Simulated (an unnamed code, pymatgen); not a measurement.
# Lattice constants of TeO₂: measured and computed

TeO₂ in the tetragonal space group P4₁2₁2; a = 4.808 Å and c = 7.612 Å, as measured (Journal of Physics C 21, 4611 (1988)). The cell and the atoms were relaxed at zero pressure with three functionals in the unnamed code.

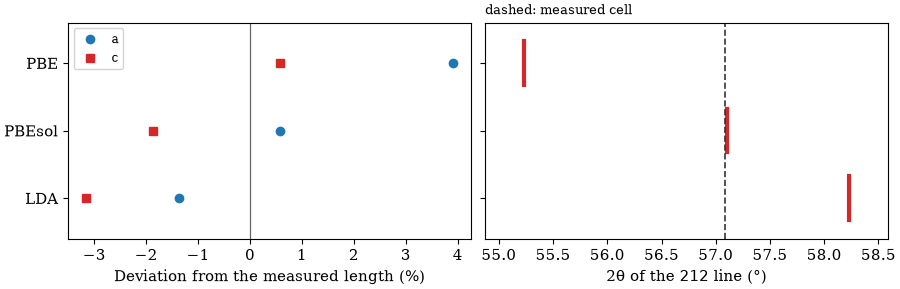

PBEsol comes closest to the measured volume (−0.7 %); LDA gives the smallest cell (−5.8 %) and PBE the largest (+8.6 %). LDA, PBEsol and PBE follow in their usual order: LDA binds most strongly, PBE least. Measured against experiment, every functional gives a smaller c/a, by 1.8 % or more. That can be an error that they share or lie with the measured cell, its temperature for one. In a powder pattern that matters: with Co Kα₁ radiation (1.7890 Å) the (212) line stands at 57.08° for the measured cell and between 55.23° and 58.23° for the computed ones. The computed cells leave out thermal expansion and zero-point motion, which usually make a real cell slightly larger; the temperature of the measurement isn't recorded.

| functional | a (Å) | c (Å) | volume (%) |
| --- | --- | --- | --- |
| measured | 4.808 | 7.612 |  |
| LDA | 4.742 | 7.372 | −5.8 |
| PBEsol | 4.836 | 7.469 | −0.7 |
| PBE | 4.996 | 7.655 | +8.6 |

Run times and hardware (TeO2), all on 4 threads of Arm Neoverse V2, shared host:

| program | run | level | atoms | k-mesh | cutoff | wall time |
| --- | --- | --- | --- | --- | --- | --- |
| pymatgen | X-ray powder pattern | – | – | – | – | 1.6 s |
| unnamed code | cell relaxation | PBEsol | 12 | 6×6×4 | 420 eV | 50 s |
| unnamed code | cell relaxation | LDA | 12 | 6×6×4 | 420 eV | 66 s |
| unnamed code | cell relaxation | PBE | 12 | 6×6×4 | 420 eV | 79 s |
